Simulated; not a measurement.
**Run report: CH$_{8}$AlGaSi, single-point calculation**

The run: single-point calculation of CH$_{8}$AlGaSi. Method and program: RKS revPBE0/STO-3G.

The geometry comes from this level: PBE0-D4/def2-TZVP.

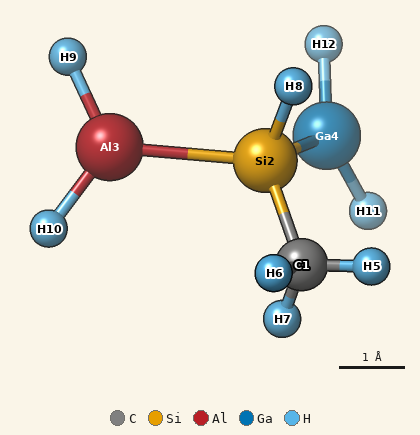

The structure as given in the input (ball-and-stick view, seen at a tilt; atoms are numbered from 1 in the order of the input). Sticks mark near contacts. Bond lengths as drawn: Al–H 1.59 Å, Al–Si 2.45 Å, C–H 1.09 Å, C–Si 1.89 Å, Ga–H 1.57 to 1.58 Å, Ga–Si 2.40 Å and H–Si 1.50 Å.

### The input
```yaml
crystal:
  periodic: [false, false, false]
  atoms:
    - {symbol: C, position_ang: [-1.096760, 1.318881, -0.780080]}
    - {symbol: Si, position_ang: [-0.383380, 0.007344, 0.383055]}
    - {symbol: Al, position_ang: [1.810589, 0.572584, 1.304468]}
    - {symbol: Ga, position_ang: [-0.203518, -2.162791, -0.634923]}
    - {symbol: H, position_ang: [-2.085949, 1.028964, -1.139847]}
    - {symbol: H, position_ang: [-1.185580, 2.284615, -0.278498]}
    - {symbol: H, position_ang: [-0.446935, 1.448236, -1.648207]}
    - {symbol: H, position_ang: [-1.290810, -0.177292, 1.562152]}
    - {symbol: H, position_ang: [2.398522, -0.250750, 2.531361]}
    - {symbol: H, position_ang: [2.704646, 1.721930, 0.659345]}
    - {symbol: H, position_ang: [-0.238682, -2.340510, -2.202104]}
    - {symbol: H, position_ang: [0.017857, -3.451211, 0.243278]}
basis:
  gaussian: {orbitals: STO-3G}
hamiltonian: {xc: {name: revPBE0}}
```

Run as:
```bash
dft run in.yaml --threads 4 --pin off --events-out ev --progress --plain --max-ram 10444MiB
```

### The program's output
```
Functional definition: revPBE0
  name "revPBE0"
  cite "Zhang & Yang, Phys. Rev. Lett. 80, 890 (1998) doi:10.1103/PhysRevLett.80.890"
  cite "Adamo & Barone, J. Chem. Phys. 110, 6158 (1999) doi:10.1063/1.478522"
  cite "Perdew, Burke & Ernzerhof, Phys. Rev. Lett. 77, 3865 (1996) doi:10.1103/PhysRevLett.77.3865"
  parameter a = 0.25
  parameter kappa = 1.245
  parameter beta = 0.06672455060314922
  exchange = (1 - a)*pbe_x(kappa = kappa, mu = beta*pi^2/3) + a*exact_x
  correlation = pbe_c(beta = beta)
546 factors; integrals over basis functions are off by at most 7.2e-5 eV
mean field evaluation 1: about -66076.8362 eV, gradient 4.7e2 eV
mean field evaluation 2: about -66871.9357 eV, gradient 9.4e1 eV
mean field evaluation 4: about -64877.1392 eV, gradient 3.0e2 eV
mean field evaluation 8: about -66924.3745 eV, gradient 1.7e2 eV
mean field evaluation 16: about -67215.9747 eV, gradient 4.6e-1 eV
mean field evaluation 32: about -67214.5855 eV, gradient 9.7e0 eV
mean field evaluation 64: about -67215.7936 eV, gradient 2.4e-1 eV
mean field evaluation 96: about -67214.6169 eV, gradient 9.7e0 eV
mean field -67215.80186096 eV, -2470.1351578834 hartree, gradient 1.2e-6 eV, S^2 0.000000; 12 other end points of the search recorded, 0 dependent functions left out
reference -67215.80188735 eV, -2470.1351588532 hartree; 36, 36 occupied and 13, 13 virtual orbitals, 546 factors
Total energy: -67215.80188735 eV, -2470.1351588532 hartree
```

### Key numbers

- outcome: converged
- total energy: −67215.8019 eV
- SCF solution under orbital rotations: stable
- hardware: 4 threads of Arm Neoverse V2, 23 GiB of memory available, shared host
- wall time: 6.5 s (CPU time 16 s)
- peak memory: 0.11 GiB
